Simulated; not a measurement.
# VAu4: which magnetic order is lowest

Wanted: the moments of VAu4 and the energy of each order that was tried.

Main program and level: unnamed code; PBE; plane-wave spin-polarised DFT, collinear, default PAW files, self-consistent single point.

In doubt: couplings from runs with rigid moments are approximate, which bears on exchange couplings and what follows from them.

## (1) Set-up

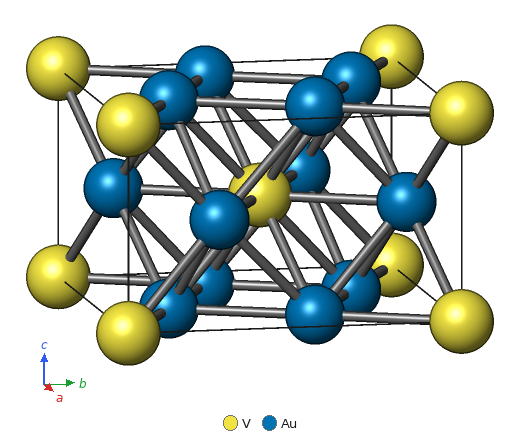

Start, viewed slightly off an axis; vanadium yellow, gold blue. This picture shows the conventional cell, with its axes. Some periodic images of atoms are drawn too.

Coordinates:

```cif
data_structure
_symmetry_space_group_name_H-M 'P 1'
_symmetry_Int_Tables_number 1
_cell_length_a 5.0127
_cell_length_b 5.0127
_cell_length_c 5.0127
_cell_angle_alpha 99.299
_cell_angle_beta 99.299
_cell_angle_gamma 132.595
_cell_volume 84.90
loop_
_atom_site_label
_atom_site_type_symbol
_atom_site_fract_x
_atom_site_fract_y
_atom_site_fract_z
_atom_site_occupancy
V1 V 0.00000 0.00000 0.00000 1
Au2 Au 0.60342 0.20474 0.80816 1
Au3 Au 0.39658 0.79526 0.19184 1
Au4 Au 0.20474 0.39658 0.60133 1
Au5 Au 0.79526 0.60342 0.39867 1
```

## (2) Run 1 (ferro +)

The first start has every moment pointing the same way.

File input.yaml:

```yaml
crystal:
  lattice:
    - [-3.2455251747, 3.2455251747, 2.01502802]
    - [3.2455251747, -3.2455251747, 2.01502802]
    - [3.2455251747, 3.2455251747, -2.01502802]
  atoms:
    - { symbol: V, position: [0.0, 0.0, 0.0], spin: 1.5 }
    - { symbol: Au, position: [0.60341642, 0.20474355, 0.80815997] }
    - { symbol: Au, position: [0.39658358, 0.79525645, 0.19184003] }
    - { symbol: Au, position: [0.20474355, 0.39658358, 0.60132713] }
    - { symbol: Au, position: [0.79525645, 0.60341642, 0.39867287] }
magnetization:
  spin_polarized: true
kpoints:
  mp_grid: { grid: [14, 14, 14] }
hamiltonian:
  xc: pbe
scf:
  occupations: { method: fermi_dirac, width: 0.1 }
  lower_state_search: "off"
checkpoint:
  write: ground.run
  compress: false
  write_wavefunctions: false
  write_every: 100000
```

Started as:

```
$ dft run input.yaml --threads 4 --pin off --max-ram 8192MiB --backend cpu --events-out ev --progress --plain --runs-dir out
```

Numbers of over 12 decimals in the logs are rounded to 6 here.

Output:

```text
Engine: dft, aarch64-unknown-linux-gnu
Pseudopotentials: kind: paw
Pseudopotential: V, paw, valence charge 13, recommended cutoff 420 eV (normal), V.paw
Pseudopotential: Au, paw, valence charge 19, recommended cutoff 420 eV (normal), Au.paw
Functional definition: PBE
  parameter kappa = 0.804
  parameter beta = 0.066725
  exchange = pbe_x(kappa = kappa, mu = beta*pi^2/3)
  correlation = pbe_c(beta = beta)
Crystal: 5 atoms, lattice volume = 84.901 Å³
Basis set: ecut = 420 eV, 1671 PW (Γ)
Bands: 55, of which v1, the nominal top of the filled ones, is band 45 counted from 1 (44 counted from 0)
Symmetry: 8 space group operations
Space group: I4/m (ITA 87), of the structure as read, at distance tolerance 4.4e-5 Å
Magnetic group: BNS 87.75 (UNI 735), of the structure as read, at distance tolerance 4.4e-5 Å
k-points: 376 of 2744
Non-local potential: V, projectors of the file, l = 0: 3, l = 1: 2, l = 2: 3, l = 3: 1
Non-local potential: Au, projectors of the file, l = 0: 3, l = 1: 2, l = 2: 2, l = 3: 1
PAW form: soft (Blöchl's): semilocal exchange-correlation on the pseudo side does not see the compensation charge
PAW one-centre angular grid: V, 590 points (default); XC on 64 Gauss nodes
PAW one-centre angular grid: Au, 590 points (default); XC on 64 Gauss nodes
Initial density: superposition of atomic densities (chi_scale 0.1, normalization cell, long waves kept (reshape's long-wave potential 0.00 eV rms))
Starting moments: Σ|m| = 1.5 μB on 1 of 5 sites
Initial wavefunctions: pseudopotential atomic-orbital guess
Functional: x = pbe(κ = 0.804, μ = 0.219515), c = pbe(β = 0.066725)
SCF iter   1: F=—  HF=-55530.092752 eV  |F-HF|=—  |Δ(HF+E_count)|=         —  Δρ=2.71e-1 (↑2.07e-1 ↓2.71e-1)  dr2=3.41e2  dr2_m=9.49e-1  M=0.574 μB ∫|m|=0.612 μB  β_m=0.30  ethr=3.10e-3  ⟨swp⟩=4.8  Hψ=124559  notcnv=0  defer=368
preconditioner: auto → Kerker (q_TF=auto, 2.750 Å⁻¹)  [metal: Δε(μ)=0.001 eV  Ē_g=7.526 eV  σ=0.100 eV  W_gap=0.00  n_scr=36 (ndim 8)  ℏωp=28.2 eV  f_vac=0.000  D(μ)=8.25/eV (n_scr^D=102)]
spin=Collinear: Kerker preconditioning applied to the charge; magnetization (m = ρ↑ − ρ↓) channel mixes plain (no charge-response kernel on spin).
SCF iter   2: F=—  HF=-55516.847854 eV  |F-HF|=—  |Δ(HF+E_count)|=    1.32e1  Δρ=1.39e-1 (↑1.39e-1 ↓7.68e-2)  dr2=4.17e1  dr2_m=8.08e-1  M=0.296 μB ∫|m|=0.312 μB  β_m=0.30  ethr=3.10e-3  ⟨swp⟩=4.0  Hψ=96764  notcnv=0  defer=1316
SCF iter   3: F=—  HF=-55511.246221 eV  |F-HF|=—  |Δ(HF+E_count)|=    5.60e0  Δρ=6.15e-2 (↑6.15e-2 ↓4.59e-2)  dr2=8.88e0  dr2_m=5.91e-2  M=0.832 μB ∫|m|=0.845 μB  β_m=0.30  ethr=3.10e-3  ⟨swp⟩=3.3  Hψ=90213  notcnv=0  defer=1054
SCF iter   4: F=—  HF=-55514.443120 eV  |F-HF|=—  |Δ(HF+E_count)|=    3.20e0  Δρ=1.58e-1 (↑1.58e-1 ↓1.01e-1)  dr2=8.51e1  dr2_m=7.40e-1  M=1.891 μB ∫|m|=1.928 μB  β_m=1.00  ethr=3.10e-3  ⟨swp⟩=3.7  Hψ=98364  notcnv=0  defer=1033
SCF iter   5: F=—  HF=-55509.818830 eV  |F-HF|=—  |Δ(HF+E_count)|=    4.62e0  Δρ=2.27e-2 (↑2.27e-2 ↓1.60e-2)  dr2=1.18e0  dr2_m=3.42e-2  M=1.400 μB ∫|m|=1.491 μB  β_m=1.00  ethr=3.10e-3  ⟨swp⟩=3.0  Hψ=89513  notcnv=0  defer=1438
SCF iter   6: F=—  HF=-55509.766620 eV  |F-HF|=—  |Δ(HF+E_count)|=   5.22e-2  Δρ=1.15e-2 (↑7.45e-3 ↓1.15e-2)  dr2=1.43e-1  dr2_m=4.59e-2  M=1.600 μB ∫|m|=1.733 μB  β_m=1.00  ethr=1.32e-3  ⟨swp⟩=2.3  Hψ=67683  notcnv=0  defer=1113
SCF iter   7: F=—  HF=-55509.760376 eV  |F-HF|=—  |Δ(HF+E_count)|=   6.24e-3  Δρ=6.00e-3 (↑2.26e-3 ↓6.00e-3)  dr2=4.77e-2  dr2_m=6.80e-3  M=1.683 μB ∫|m|=1.848 μB  β_m=1.00  ethr=1.61e-4  ⟨swp⟩=2.5  Hψ=70335  notcnv=0  defer=1131
SCF iter   8: F=—  HF=-55509.773179 eV  |F-HF|=—  |Δ(HF+E_count)|=   1.28e-2  Δρ=4.58e-3 (↑4.58e-3 ↓3.06e-3)  dr2=7.24e-3  dr2_m=1.07e-2  M=1.784 μB ∫|m|=1.969 μB  β_m=1.00  ethr=5.36e-5  ⟨swp⟩=1.5  Hψ=41470  notcnv=0  defer=1131
SCF iter   9: F=—  HF=-55509.785627 eV  |F-HF|=—  |Δ(HF+E_count)|=   1.24e-2  Δρ=4.40e-3 (↑4.40e-3 ↓9.83e-4)  dr2=1.89e-2  dr2_m=5.08e-3  M=1.851 μB ∫|m|=2.052 μB  β_m=1.00  ethr=8.13e-6  ⟨swp⟩=2.2  Hψ=65138  notcnv=0  defer=1131
SCF iter  10: F=—  HF=-55509.794868 eV  |F-HF|=—  |Δ(HF+E_count)|=   9.24e-3  Δρ=1.48e-3 (↑1.48e-3 ↓5.25e-4)  dr2=1.40e-3  dr2_m=6.79e-4  M=1.871 μB ∫|m|=2.082 μB  β_m=0.30  ethr=8.13e-6  ⟨swp⟩=1.8  Hψ=45917  notcnv=0  defer=1128
Mixer restart at iter 10: flushing history
spin-set hold released at iteration 10 (site moments contracting): the magnetisation degrees of freedom join the quasi-Newton model from the next iteration; the mixer history was flushed
SCF iter  11: F=—  HF=-55509.804900 eV  |F-HF|=—  |Δ(HF+E_count)|=   1.00e-2  Δρ=1.43e-3 (↑1.43e-3 ↓9.76e-4)  dr2=3.31e-4  dr2_m=1.02e-3  M=1.884 μB ∫|m|=2.098 μB  β_m=0.65  ethr=1.58e-6  ⟨swp⟩=2.0  Hψ=56373  notcnv=0  defer=1126
SCF iter  12: F=—  HF=-55509.818480 eV  |F-HF|=—  |Δ(HF+E_count)|=   1.36e-2  Δρ=3.35e-3 (↑3.35e-3 ↓7.77e-4)  dr2=8.37e-3  dr2_m=3.17e-3  M=1.962 μB ∫|m|=2.190 μB  β_m=0.75  ethr=3.72e-7  ⟨swp⟩=2.7  Hψ=74591  notcnv=0  defer=1125
SCF iter  13: F=—  HF=-55509.818173 eV  |F-HF|=—  |Δ(HF+E_count)|=   3.07e-4  Δρ=7.35e-4 (↑5.47e-4 ↓7.35e-4)  dr2=1.69e-4  dr2_m=2.77e-4  M=1.956 μB ∫|m|=2.188 μB  β_m=0.87  ethr=3.72e-7  ⟨swp⟩=2.4  Hψ=73431  notcnv=0  defer=1125
SCF iter  14: F=—  HF=-55509.818380 eV  |F-HF|=—  |Δ(HF+E_count)|=   2.07e-4  Δρ=1.39e-4 (↑1.39e-4 ↓1.07e-4)  dr2=4.26e-6  dr2_m=9.81e-6  M=1.968 μB ∫|m|=2.203 μB  β_m=0.94  ethr=1.90e-7  ⟨swp⟩=2.0  Hψ=71790  notcnv=0  defer=1125
SCF iter  15: F=—  HF=-55509.818385 eV  |F-HF|=—  |Δ(HF+E_count)|=   4.62e-6  Δρ=4.26e-5 (↑4.26e-5 ↓1.42e-5)  dr2=1.06e-6  dr2_m=3.85e-7  M=1.971 μB ∫|m|=2.207 μB  β_m=0.97  ethr=4.79e-9  ⟨swp⟩=2.0  Hψ=72043  notcnv=0  defer=1125
SCF iter  16: F=—  HF=-55509.818386 eV  |F-HF|=—  |Δ(HF+E_count)|=   1.50e-6  Δρ=2.50e-5 (↑2.50e-5 ↓3.11e-6)  dr2=2.60e-7  dr2_m=1.12e-7  M=1.972 μB ∫|m|=2.208 μB  β_m=0.91  ethr=1.19e-9  ⟨swp⟩=2.0  Hψ=71104  notcnv=0  defer=1125
iter 17 did not close the SCF: its close was put off for a magnetic moment that had not settled (scf_convergence_deferred on its scf_iter line)
SCF iter  17: F=-55509.818386 eV  HF=-55509.818386 eV  |F-HF|=6.84e-8  |Δ(HF+E_count)|=   9.77e-8  Δρ=7.97e-6 (↑7.97e-6 ↓3.36e-6)  dr2=9.69e-8  dr2_m=1.11e-8  M=1.972 μB ∫|m|=2.208 μB  β_m=0.96  ethr=1.12e-10  ⟨swp⟩=2.9  Hψ=77782  notcnv=0
SCF iter  18: F=-55509.818386 eV  HF=-55509.818386 eV  |F-HF|=7.42e-10  |Δ(HF+E_count)|=   1.42e-8  Δρ=1.31e-6 (↑1.31e-6 ↓5.88e-7)  dr2=1.95e-9  dr2_m=2.58e-10  M=1.972 μB ∫|m|=2.208 μB  ethr=1.09e-10  ⟨swp⟩=1.0  Hψ=110367  notcnv=0
SCF 1 converged in 18 iterations: F = -55509.818386 eV  dr2 = 1.95e-9
  greatest PAW one-centre occupation: 1.000 electrons in one spin orbital (limit 2), on the Au atom at site 4 (counted from 0), in its partial waves of l = 0
SCF converged after 18 iterations
Magnetization: 1.9715 μB (45.4858 up, 43.5142 down)
Absolute magnetization: 2.2193 μB (∫|ρ↑−ρ↓|, with the PAW one-centre terms)
Spin contamination: 0.1166 ħ² per cell (⟨S²⟩ above its minimum at these occupations)
Per-site moments (μB) at R_I (Å): [(1.870071, 1.180069), (-0.00204975, 1.168678), (-0.00204975, 1.168678), (-0.00204975, 1.168678), (-0.00204975, 1.168678)]
Free energy (F): -55509.818386 eV
Harris-Foulkes:  -55509.818386 eV  (|F-HF|=7.42e-10)
Internal energy: -55509.673399 eV  (E = F + TS)
E sigma→0 (E₀):  -55509.745893 eV
Entropy (-TS):   -0.144988 eV (-28.998 meV/atom)
Fermi energy:    19.417861 eV
--- Per-component energies (eV) ---
  E_band       = -1058.759246
  E_kinetic    = 2750.467966
  E_local      = -8039.433287  (includes V_loc(G=0)·N_el)
  E_nonlocal   = 249.665439
  E_hartree    = 3444.539119
  E_xc         = -1042.445035
  E_vxc        = -1266.273482  (∫ρ·V_xc dr)
  E_paw        = -39938.407619  (= ΣΔE_a)
  E_vpaw       = -1642.271093  (= ΣTr[D̂ρ^β])
  E_aug_tail   = 0.006166  (compensation charges beyond the density's cutoff)
  E_ewald      = -12934.066148
  E_smearing   = -0.144988  (= −TS)
  E_closure    = 0.000000  (closes the sum)
  Σ components = -55509.818386   (vs F -55509.818386, Δ=0.00e0)
```

The job ended after 87 s (4 threads of Arm Neoverse V1, shared host; peak memory 2.1 GiB).

The column dr2 measures how far the density is from self-consistency, as an energy; F and HF (Harris–Foulkes) agree once it is small.

Site moment by atom:

```
atom  site moment (μB)
  V1              1.87
 Au2              0.00
 Au3              0.00
 Au4              0.00
 Au5              0.00
```

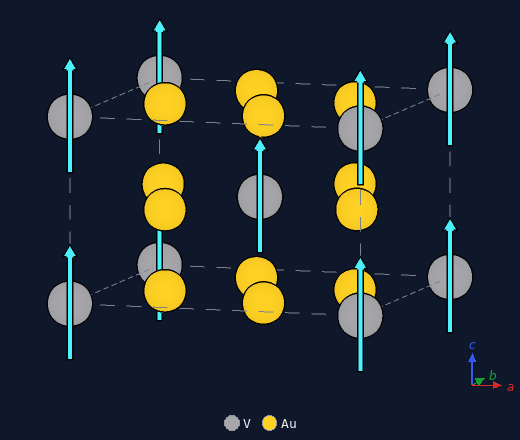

Site moment as arrows, the longest 1.87 μB. Up and down stand for the sign. Arrows give size and sign along the axis of quantisation, drawn up and down the page. Some periodic images of atoms are drawn too.

The run ends ferromagnetic, with moments up to 1.87 μB.

## (3) Start 2: antiferro q=(0,1/2,0) +−

Wavevectors q are in fractions of the reciprocal vectors of the first cell as typed.

Opposed moments come next; the k mesh has the same density, so that energies compare.

This order needs a doubled cell of 10 atoms.

input.yaml, the sections that differ from step 2:

```yaml
crystal:
  lattice:
    - [-3.2455251747, 3.2455251747, 2.01502802]
    - [6.4910503494, -6.4910503494, 4.03005604]
    - [3.2455251747, 3.2455251747, -2.01502802]
  atoms:
    - { symbol: V, position: [0.0, 0.0, 0.0], spin: 1.5 }
    - { symbol: V, position: [0.0, 0.5, 0.0], spin: -1.5 }
    - { symbol: Au, position: [0.60341642, 0.102371775, 0.80815997] }
    - { symbol: Au, position: [0.60341642, 0.602371775, 0.80815997] }
    - { symbol: Au, position: [0.39658358, 0.397628225, 0.19184003] }
    - { symbol: Au, position: [0.39658358, 0.897628225, 0.19184003] }
    - { symbol: Au, position: [0.20474355, 0.19829179, 0.60132713] }
    - { symbol: Au, position: [0.20474355, 0.69829179, 0.60132713] }
    - { symbol: Au, position: [0.79525645, 0.30170821, 0.39867287] }
    - { symbol: Au, position: [0.79525645, 0.80170821, 0.39867287] }
kpoints:
  mp_grid: { grid: [14, 7, 14] }
# magnetization, hamiltonian, scf, checkpoint: as in step 2
```

Output:

```text
[... 9 set-up lines left out ...]
name one with --spill-dir DIR, on a local disk that has 1.48 GiB free on top of a fifth of its size, which is kept free (a 1 TiB disk: 206.28 GiB free)
with nothing else changed it takes a maximum of at least 8.73 GiB, with nothing to spare, and 9.60 GiB leaves up to a tenth: --max-ram 9.60GiB where that set the maximum, else more of the term that did, and with no share typed, where 9.60 GiB is over 0.88 of the host's memory or its container's limit, a share of 0.88 or more that holds the maximum too (--max-ram-frac F), where one does; The budget is ten elevenths of [...]
```

It took 2.1 s on 4 threads; peak memory 0.33 GiB.

The run ended with an error.

## (4) Start 3: antiferro q=(1/2,1/2,1/2) +−

A self-consistent run from these starting moments shows which magnetic state they lead to.

This order needs a doubled cell of 10 atoms.

input.yaml, the sections that differ from step 3:

```yaml
crystal:
  lattice:
    - [-6.4910503494, 6.4910503494, 4.03005604]
    - [0.0, 0.0, 4.03005604]
    - [0.0, 6.4910503494, 0.0]
  atoms:
    - { symbol: V, position: [0.0, 0.0, 0.0], spin: 1.5 }
    - { symbol: V, position: [0.5, 0.0, 0.0], spin: -1.5 }
    - { symbol: Au, position: [0.79525645, 0.20474355, 0.80815997] }
    - { symbol: Au, position: [0.29525645, 0.20474355, 0.80815997] }
    - { symbol: Au, position: [0.70474355, 0.79525645, 0.19184003] }
    - { symbol: Au, position: [0.20474355, 0.79525645, 0.19184003] }
    - { symbol: Au, position: [0.60341642, 0.39658358, 0.60132713] }
    - { symbol: Au, position: [0.10341642, 0.39658358, 0.60132713] }
    - { symbol: Au, position: [0.89658358, 0.60341642, 0.39867287] }
    - { symbol: Au, position: [0.39658358, 0.60341642, 0.39867287] }
kpoints:
  mp_grid: { grid: [7, 14, 14] }
# magnetization, hamiltonian, scf, checkpoint: as in step 3
```

Output:

```text
[...]
Crystal: 10 atoms, lattice volume = 169.801 Å³
Basis set: ecut = 420 eV, 3313 PW (Γ)
Bands: 109, of which v1, the nominal top of the filled ones, is band 89 counted from 1 (88 counted from 0)
[... 1 set-up line left out ...]
[...]
k-points: 204 of 1372
[...]
Starting moments: Σ|m| = 3 μB on 2 of 10 sites
[...]
Per-site moments (μB) at R_I (Å): [(2.139092, 1.180069), (-2.139092, 1.180069), (-0.020967, 1.168678), (0.020967, 1.168678), (0.020967, 1.168678), (-0.020967, 1.168678), (-0.020967, 1.168678), (0.020967, 1.168678), (0.020967, 1.168678), (-0.020967, 1.168678)]
Free energy (F): -111019.794594 eV
[...]
Internal energy: -111019.536727 eV  (E = F + TS)
E sigma→0 (E₀):  -111019.665661 eV
Entropy (-TS):   -0.257867 eV (-25.787 meV/atom)
Fermi energy:    19.469082 eV
[...]
[key lines of the parts left out:]
SCF converged after 17 iterations
Magnetization: 0.0000 μB (89.0000 up, 89.0000 down)
```

Elapsed: 1.9 min, on 4 threads; peak memory 3.7 GiB.

Site moment by atom:

```
atom  site moment (μB)
  V1              2.14
  V2             -2.14
 Au3             -0.02
 Au4              0.02
 Au5              0.02
 Au6             -0.02
 Au7             -0.02
 Au8              0.02
 Au9              0.02
Au10             -0.02
```

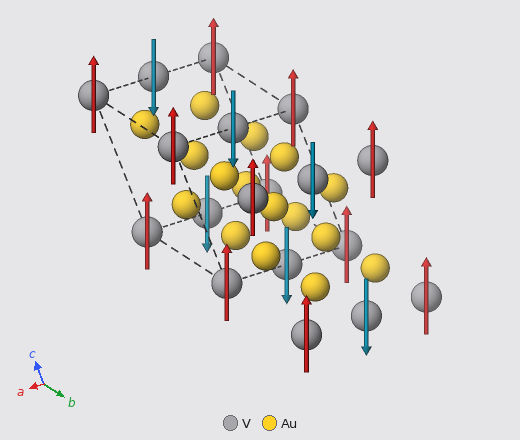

Site moment as arrows, the longest 2.14 μB. Up and down stand for the sign. Arrows give size and sign along the axis of quantisation, drawn up and down the page. The two directions have two colours. 1×2×1 cells are drawn. Some periodic images of atoms are drawn too.

The run ends antiferromagnetic, with moments up to 2.14 μB, 15.8 meV an atom below the first run in free energy.

## (5) Order 4, typed as antiferro q=(0,0,1/2) +−

The density is converged from the given moments; the state reached depends on that start.

The cell is doubled to 10 atoms to hold this order.

This run holds the same structure in another cell (a 10.025 → 5.013 Å, b 4.030 → 5.013 Å, c 6.491 → 10.025 Å, α 90.0 → 99.3°, β 49.6 → 99.3°, γ 66.3 → 132.6°).

input.yaml, the sections that differ from step 4:

```yaml
crystal:
  lattice:
    - [-3.2455251747, 3.2455251747, 2.01502802]
    - [3.2455251747, -3.2455251747, 2.01502802]
    - [6.4910503494, 6.4910503494, -4.03005604]
  atoms:
    - { symbol: V, position: [0.0, 0.0, 0.0], spin: 1.5 }
    - { symbol: V, position: [0.0, 0.0, 0.5], spin: -1.5 }
    - { symbol: Au, position: [0.60341642, 0.20474355, 0.404079985] }
    - { symbol: Au, position: [0.60341642, 0.20474355, 0.904079985] }
    - { symbol: Au, position: [0.39658358, 0.79525645, 0.095920015] }
    - { symbol: Au, position: [0.39658358, 0.79525645, 0.595920015] }
    - { symbol: Au, position: [0.20474355, 0.39658358, 0.300663565] }
    - { symbol: Au, position: [0.20474355, 0.39658358, 0.800663565] }
    - { symbol: Au, position: [0.79525645, 0.60341642, 0.199336435] }
    - { symbol: Au, position: [0.79525645, 0.60341642, 0.699336435] }
kpoints:
  mp_grid: { grid: [14, 14, 7] }
# magnetization, hamiltonian, scf, checkpoint: as in step 4
```

Output:

```text
[...]
Crystal: 10 atoms, lattice volume = 169.801 Å³
Basis set: ecut = 420 eV, 3339 PW (Γ)
Bands: 109, of which v1, the nominal top of the filled ones, is band 89 counted from 1 (88 counted from 0)
Symmetry: 4 space group operations
[...]
k-points: 372 of 1372
[...]
Starting moments: Σ|m| = 3 μB on 2 of 10 sites
[...]
Free energy (F): -111019.733387 eV
[...]
Internal energy: -111019.461148 eV  (E = F + TS)
E sigma→0 (E₀):  -111019.597268 eV
Entropy (-TS):   -0.272239 eV (-27.224 meV/atom)
Fermi energy:    19.461154 eV
[...]
[key lines of the parts left out:]
SCF converged after 19 iterations
Magnetization: 0.0000 μB (89.0000 up, 89.0000 down)
```

Run time: 3.3 min. Hardware: 4 threads; peak memory 6.2 GiB; 13 min of CPU time.

The run ends antiferromagnetic, with moments up to 2.08 μB, 9.66 meV an atom below the first run in free energy.

## (6) Energies of the orders

Lowest of the starts tried; no proof of the ground state. Ranking, by row:

```
                 typed order        final state  order kept  energy over the lowest (meV an atom)  energy (meV a magnetic atom)  largest moment (μB)  net moment (μB a cell)  atoms
antiferro q=(1/2,1/2,1/2) +-  antiferromagnetic         yes                                     0                             0                2.139                       0     10
    antiferro q=(0,0,1/2) +-  antiferromagnetic         yes                                 6.121                          30.6                2.081                       0     10
                     ferro +      ferromagnetic         yes                                 15.78                         78.91                 1.87                   1.972      5
```

## (7) Do the couplings give these energies?

Couplings from a run on the lowest state (rigid moments), for some of the shells:

```
pair  distance (Å)  mean J (meV)  range within the shell (meV)
 V–V          4.03          4.23                             0
 V–V          5.01         -2.97                             0
 V–V          6.49         0.479                             0
 V–V          7.59        -0.871                             0
 V–V          7.64        -0.410                             0
 V–V          8.06         -1.78                             0
 V–V          9.18        -0.104                             0
 V–V         10.03         0.193                             0
 V–V         10.35        -0.449                             0
```

With E = −Σ J e·e over ordered pairs, summed pair by pair out to 11.07 Å, the orders cost (meV a magnetic atom):

```
                 typed order  self-consistent  from the couplings
antiferro q=(1/2,1/2,1/2) +-              0.0                 0.0
    antiferro q=(0,0,1/2) +-             30.6                23.7
                     ferro +             78.9                67.2
```

## (8) Outcome

```json
{
  "lowest state found": "antiferromagnetic (typed antiferro q=(1/2,1/2,1/2) +−)",
  "largest site moment in that state": "2.14 μB",
  "net moment a cell in that state": "0 μB",
  "next state": "antiferromagnetic, 30.6 meV a magnetic atom higher"
}
```

What this shows: Of the runs that finished, the antiferromagnetic state from the start «antiferro q=(1/2,1/2,1/2) +−» lies lowest, with moments up to 2.14 μB, 31 meV a magnetic atom below the next, another antiferromagnetic state. The couplings rank the orders as the self-consistent runs do; the largest miss is 11.7 meV, on an order at 78.9 meV. Not in the ranking, since the run did not finish: «antiferro q=(0,1/2,0) +−».

To bear in mind: Only free energies at a smearing of 0.1 eV are compared; with states at the Fermi level the differences shift at zero width. Only the starts of this study were tried; further patterns, canted and longer-period orders are not in the ranking. The cell is a computed entry of a database, at its computed volume; whether it is the phase that this substance takes at low temperature was not checked, so the results belong to this structure alone. The program's own search for lower states was off in the run that this rests on.

[Logs and program files are shortened in this print: banners, set-up blocks, solver, clock and traceback lines can be left out without a mark of their own.]

[Logs are printed without paths, hosts, clocks, repeated set-up lines and the standing remarks that a program may print on its own settings, such as how far it seeks lower states.]

[Hosts, paths, dates, database ids (printed as entryN), source tags and the programs' standing remarks are cut or masked in the printed files.]

[Where a cell is said to come from a database of computed structures, the database is the Materials Project.]
